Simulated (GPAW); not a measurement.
**A GW run on Selenium (P3_121, 3 atoms a cell) in GPAW, with inputs changed**

What do changed inputs do to GW on Selenium (P3_121, 3 atoms a cell)?

Program: GPAW 26.7.0. Level of theory: PBE and many-body steps on it, plane waves. Results are calculated unless marked as measured.

## (1) The starting structure

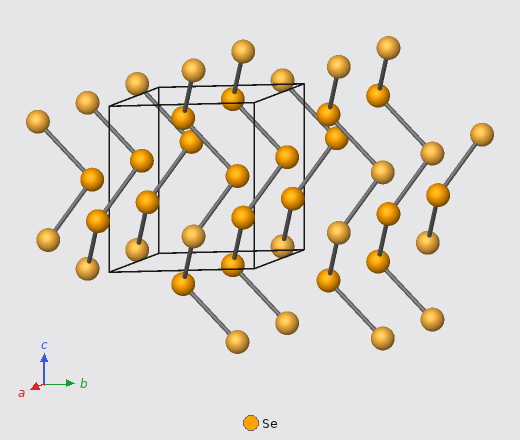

The cell as given, slightly off an axis (selenium orange). 2×2×1 cells are drawn. Some periodic images of atoms are drawn too.

Coordinates:

```xyz
3
Lattice="4.3662 0.0000 0.0000 -2.1831 3.7812 0.0000 0.0000 0.0000 4.9536" Properties=species:S:1:pos:R:3 pbc="T T T"
Se    0.9841    0.0000    1.6512
Se   -0.4921    0.8523    3.3024
Se    1.6910    2.9289    0.0000
```

The cell and positions come from the Crystallography Open Database and are kept as given unless a step says otherwise.

## (2) Base

This step: GPAW 26.7.0; G0W0 on PBE, plane waves, PAW.

Now the one-shot GW correction: screening in the RPA, then the self-energy of the levels asked for.

Contents of run.py:

```python
import json
import numpy as np
from gpaw.mpi import world
from gpaw.response.g0w0 import G0W0

gw = G0W0('full.gpw',
    filename='gw',
    kpts=[0, 13],
    bands=(7, 11),
    ecut=48,
    nbands=61,
    integrate_gamma='WS',
    ppa=True)
gw.calculate()
res = {mode: {k: v for k, v in r.items() if k != 'sigma_eskwn'}
       for mode, r in gw.all_results.items()}

if world.rank == 0:
    with open('result.json', 'w') as f:
        json.dump(res, f, default=lambda x: x.tolist())
```

Launch:

```sh
mpirun -n 8 gpaw python run.py
```

Numbers of over 12 decimals in the logs are rounded to 6 here.

What it wrote:

```text
Using integrator: PointIntegrator
FrequencyGridDescriptor(from 0.000+0.000j to 0.000+27.211j eV, 2 points)
Nonperiodic BCs:  [False False False]
Using integrator: PointIntegrator
FrequencyGridDescriptor(from 0.000+0.000j to 0.000+27.211j eV, 2 points)
Nonperiodic BCs:  [False False False]
  ___  _ _ _
 |   || | | |
 | | || | | |
 |__ ||_____|
 |___|

BZ k-points: Symmetries present (total): 2

  [... matrices ...]
36 k-points: 3 x 3 x 4 Monkhorst-Pack grid + [0.000000,0.000000,1/8]
14 k-points in the irreducible part of the Brillouin zone
       k-points in crystal coordinates                weights
   0:     0.00000000    0.00000000    0.00000000          1/36
   1:     0.00000000    0.00000000    0.25000000          2/36
   2:     0.00000000    0.00000000    0.50000000          1/36
   3:     0.33333333   -0.33333333   -0.25000000          2/36
   4:     0.33333333   -0.33333333    0.00000000          2/36
   5:     0.33333333   -0.33333333    0.25000000          2/36
   6:     0.33333333   -0.33333333    0.50000000          2/36
   7:     0.33333333    0.00000000   -0.25000000          4/36
   8:     0.33333333    0.00000000    0.00000000          4/36
   9:     0.33333333    0.00000000    0.25000000          4/36
          ...
  13:     0.33333333    0.33333333    0.50000000          2/36

Distributing spins, k-points and bands (1 x 2 x 4) over 8 processes
Number of blocks: 1

Quasi particle states:
k-points (IBZ indices): [0, 13]
Band range: (7, 11)
  [... matrices ...]
Computational parameters:
Plane wave cut-off: 48 eV
Number of bands: 61
Coulomb cutoff: None
Broadening: 0.1 eV

fxc modes: GW
Kernel: RPA
Using Godby-Needs plasmon-pole approximation:
  Fitting energy: i*E0, E0 = 1.000 Hartree
Summing all q:

Calculating screened Coulomb potential
No Coulomb truncation
FrequencyGridDescriptor(from 0.000+0.000j to 0.000+27.211j eV, 2 points)
Removing empty qpoint cache files...

Calculating chi0 body with:
    Ground state adapter containing:
    Number of spins: 1
    Number of kpoints: 36
    Number of irreducible kpoints: 14
    Number of completely occupied states: 9
    Number of partially occupied states: 9
    Occupied states memory: 1.9775390625 M / cpu

    Linear response parametrization:
    q_c: [0.0, 0.0, 0.0]
    Number of frequency points: 2
    Planewave cutoff: 48.0
    Number of bands: 61
    Number of planewaves: 59
    Broadening (eta): 1e-06
    comm.size: 8
    kncomm.size: 8
    blockcomm.size: 1

    Memory estimate of potentially large arrays:
        chi0_wGG: 0.106232 M / cpu
Integrating chi0 body.

Symmetries of q_c:
    Direct symmetries (Uq -> q): 2
    Indirect symmetries (TUq -> q): 2
In total 4 allowed symmetries.

  [... matrices ...]
14 groups of equivalent kpoints. 61.111111% reduction.

Integral kind: response function
Integrating chi0 head and wings.

Symmetries of q_c:
    Direct symmetries (Uq -> q): 2
    Indirect symmetries (TUq -> q): 2
In total 4 allowed symmetries.

  [... matrices ...]
14 groups of equivalent kpoints. 61.111111% reduction.

Integral kind: response function wings

Calculating chi0 body with:
    Ground state adapter containing:
    Number of spins: 1
    Number of kpoints: 36
    Number of irreducible kpoints: 14
    Number of completely occupied states: 9
    Number of partially occupied states: 9
    Occupied states memory: 1.9775390625 M / cpu

[... the further q-points ...]

Results:
f:      Occupation numbers
eps:     KS-eigenvalues [eV]
vxc:     KS vxc [eV]
exx:     Exact exchange [eV]
sigma:   Self-energies [eV]
dsigma:  Self-energy derivatives
Z:       Renormalization factors
qp:      QP-energies [eV]

k-point 0 (0): (0.000, 0.000, 0.000)                GW
band       f     eps     vxc     exx   sigma  dsigma       Z      qp
                                                                   GW
   7   1.000   2.427 -13.887 -17.114   2.972  -0.306   0.766   2.231
   8   1.000   4.066 -15.007 -17.669   2.620  -0.289   0.776   4.034
   9   0.000   6.360 -15.038 -10.764  -3.241  -0.278   0.783   7.169
  10   0.000   6.360 -15.038 -10.764  -3.241  -0.278   0.783   7.169

k-point 1 (13): (0.333, 0.333, 0.500)                GW
band       f     eps     vxc     exx   sigma  dsigma       Z      qp
                                                                   GW
   7   1.000   4.261 -15.549 -17.458   2.023  -0.279   0.782   4.351
   8   1.000   4.261 -15.549 -17.458   2.023  -0.279   0.782   4.351
   9   0.000   5.501 -15.037 -11.239  -2.848  -0.268   0.789   6.251
  10   0.000   7.192 -15.138 -10.771  -3.287  -0.281   0.781   8.035
```

Wall time 15 s (8 MPI ranks of Arm Neoverse V1, shared host); peak memory 1.7 GiB; 2 min of CPU time.

This step gave:

```yaml
g0w0_gap_on_the_points_computed: 1.900 eV
least_direct_g0w0_gap_on_the_computed_points: 1.900 eV
z_at_the_valence_top: 0.7820
z_at_the_conduction_bottom: 0.7888
starting_gap_on_the_mesh: 1.240 eV
k_of_the_valence_top: 0.3333, 0.3333, 0.5
k_of_the_conduction_bottom: 0.3333, 0.3333, 0.5
```

The gap on the mesh goes from 1.24 eV to 1.90 eV, a correction of +0.66 eV.

## (3) More bands than the file holds

Edit run.py of step 2 so:

```diff
@@ -9,4 +9,4 @@
     bands=(7, 11),
-    ecut=48,
-    nbands=61,
+    ecut=64,
+    nbands=1155,
     integrate_gamma='WS',
```

Launch:

```sh
mpirun -n 8 gpaw python run.py
```

What it wrote:

```text
Using integrator: PointIntegrator
FrequencyGridDescriptor(from 0.000+0.000j to 0.000+27.211j eV, 2 points)
Nonperiodic BCs:  [False False False]
Using integrator: PointIntegrator
FrequencyGridDescriptor(from 0.000+0.000j to 0.000+27.211j eV, 2 points)
Nonperiodic BCs:  [False False False]
  ___  _ _ _
 |   || | | |
 | | || | | |
 |__ ||_____|
 |___|

BZ k-points: Symmetries present (total): 2

  [... matrices ...]
36 k-points: 3 x 3 x 4 Monkhorst-Pack grid + [0.000000,0.000000,1/8]
14 k-points in the irreducible part of the Brillouin zone
       k-points in crystal coordinates                weights
   0:     0.00000000    0.00000000    0.00000000          1/36
   1:     0.00000000    0.00000000    0.25000000          2/36
   2:     0.00000000    0.00000000    0.50000000          1/36
[...]
9:     0.33333333    0.00000000    0.25000000          4/36
          ...
  13:     0.33333333    0.33333333    0.50000000          2/36

Distributing spins, k-points and bands (1 x 2 x 4) over 8 processes
Number of blocks: 1

Quasi particle states:
k-points (IBZ indices): [0, 13]
Band range: (7, 11)
  [... matrices ...]
Computational parameters:
Plane wave cut-off: 64 eV
Number of bands: 1155
Coulomb cutoff: None
Broadening: 0.1 eV

fxc modes: GW
Kernel: RPA
Using Godby-Needs plasmon-pole approximation:
  Fitting energy: i*E0, E0 = 1.000 Hartree
Summing all q:

Calculating screened Coulomb potential
No Coulomb truncation
FrequencyGridDescriptor(from 0.000+0.000j to 0.000+27.211j eV, 2 points)
Removing empty qpoint cache files...

Calculating chi0 body with:
    Ground state adapter containing:
    Number of spins: 1
    Number of kpoints: 36
    Number of irreducible kpoints: 14
    Number of completely occupied states: 9
    Number of partially occupied states: 9
    Occupied states memory: 1.9775390625 M / cpu

    Linear response parametrization:
    q_c: [0.0, 0.0, 0.0]
    Number of frequency points: 2
    Planewave cutoff: 64.0
    Number of bands: 1155
    Number of planewaves: 85
    Broadening (eta): 1e-06
    comm.size: 8
    kncomm.size: 8
    blockcomm.size: 1

    Memory estimate of potentially large arrays:
        chi0_wGG: 0.220490 M / cpu
Integrating chi0 body.

Symmetries of q_c:
    Direct symmetries (Uq -> q): 2
    Indirect symmetries (TUq -> q): 2
In total 4 allowed symmetries.

  [... matrices ...]
14 groups of equivalent kpoints. 61.111111% reduction.

Integral kind: response function

--- the script ended with ---
AssertionError: Increase GS-nbands or decrease chi0-nbands!
```

Run time: 13 s. Hardware: 8 MPI ranks; peak memory 1.6 GiB.

The run stopped with an error after 13 s.

The program's words: AssertionError: Increase GS-nbands or decrease chi0-nbands!

The fault put into this input: more bands than the file holds.

## (4) The runs together

Times are wall times on 8 MPI ranks of Arm Neoverse V1, shared host, good to a factor of about two.

```csv
run,mesh,bands,screening cutoff (eV),DFT gap (eV),gap on the mesh (eV),direct (eV),time
base,3×3×4,61,48,1.240,1.900,1.900,15 s
```

## (5) Results

```yaml
base: 1.900 eV
known_limits: not at the basis limit; no spin-orbit coupling; coarse k mesh
```

In words: Bands and cutoff are finite, so the gap is not at the basis limit. The miss can reach some tenths of an eV and take either sign; the mesh is an error of its own. These stock PAW sets were not made for GW; the filled d or f shell of Se lies in the frozen core, which bears on start and correction. In the G0W0 run levels were corrected at 2 k points alone, so a gap called «on the mesh» is the least over those, and an edge elsewhere would be missed. A denser mesh or path gives a starting gap of 1.01 eV: the GW mesh misses a band edge, so its gaps are not the fundamental one. The 3×3×4 mesh is coarse for this cell, which bears on the long-range parts of exchange and screening. The many-body steps are scalar-relativistic: spin-orbit coupling is not in them.

[Paths, hosts, dates, memory and timing lines, banners, echoed tables and standing remarks are left out of the program output.]

[Logs are printed without paths, hosts, clocks, repeated set-up lines and the standing remarks that a program may print on its own settings, such as how far it seeks lower states.]

[Runs of the session that timed out or met a known fault of the program may be left out.]

[Hosts, paths, dates, database ids (printed as entryN), source tags and the programs' standing remarks are cut or masked in the printed files.]
